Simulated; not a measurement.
# How far exchange reaches in CuSiO₃

CuSiO₃ in the orthorhombic space group Pmma, with a = 8.958 Å, b = 2.860 Å and c = 4.918 Å. The couplings belong to the antiferromagnetic state, calculated with the PBE+U functional (a plane-wave cutoff of 420 eV and 4 × 5 × 6 k-points for the magnetic cell of 20 atoms), with U = 6 eV on Cu d; the moments are 0.70 μB on Cu, counted near the atoms alone. They come from small turns of the moments, whose directions were held while everything else could respond. J is defined by E = −Σ J(ij) e(i)·e(j), with unit vectors along the moments and each pair counted twice, so positive values favour parallel moments.

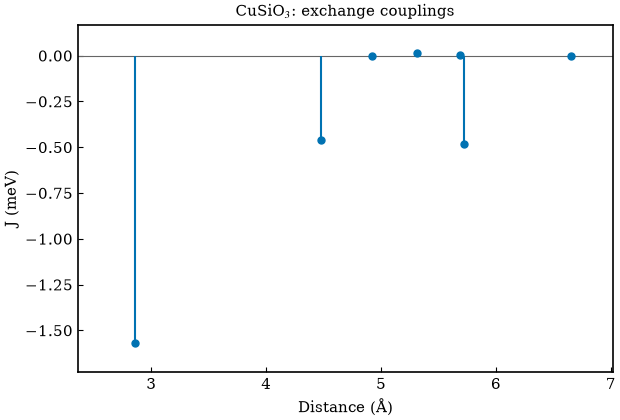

The strongest coupling, −1.57 meV, joins Cu–Cu pairs 2.86 Å apart (2 neighbours) and favours antiparallel moments. The next strongest, −0.48 meV at 5.72 Å, also favours antiparallel moments. No pair farther apart than 5.72 Å has more than a tenth of the largest coupling (pairs were taken out to 11.2 Å). Not all pairs are satisfied: 19 % of the summed |J| works against the order that the crystal takes in this run. As a check, the couplings were set against total energies of other collinear orders: the costliest of the three lies 7.65 meV a magnetic atom above this state in self-consistent runs, and 8.47 meV by the couplings. The measured Néel temperature is about 8 K (arXiv:0903.3901); whether that order has the same pattern isn't checked here. The cell is a computed one from the Materials Project, not a measured one.

The larger couplings, nearest first:

| pair | distance (Å) | neighbours | J (meV) |
| --- | --- | --- | --- |
| Cu–Cu | 2.86 | 2 | −1.57 |
| Cu–Cu | 4.48 | 2 | −0.46 |
| Cu–Cu | 5.72 | 2 | −0.48 |

What the underlying runs cost (PBE+U, spin-polarised, CuSiO3, cutoff 420 eV), all on 4 threads of Arm Neoverse V1, shared host:

| run | atoms | k-mesh | wall time |
| --- | --- | --- | --- |
| SCF | 10 | 4×10×6 | 27 s |
| SCF | 20 | 4×10×3 | 24 s |
| SCF | 20 | 4×6×6 | 31 s |
| SCF, exchange couplings and bands, from a saved state | 20 | 4×5×6 | 87 min |

Each time is that of one step. Some steps read the files of earlier runs, which need not all be listed here.
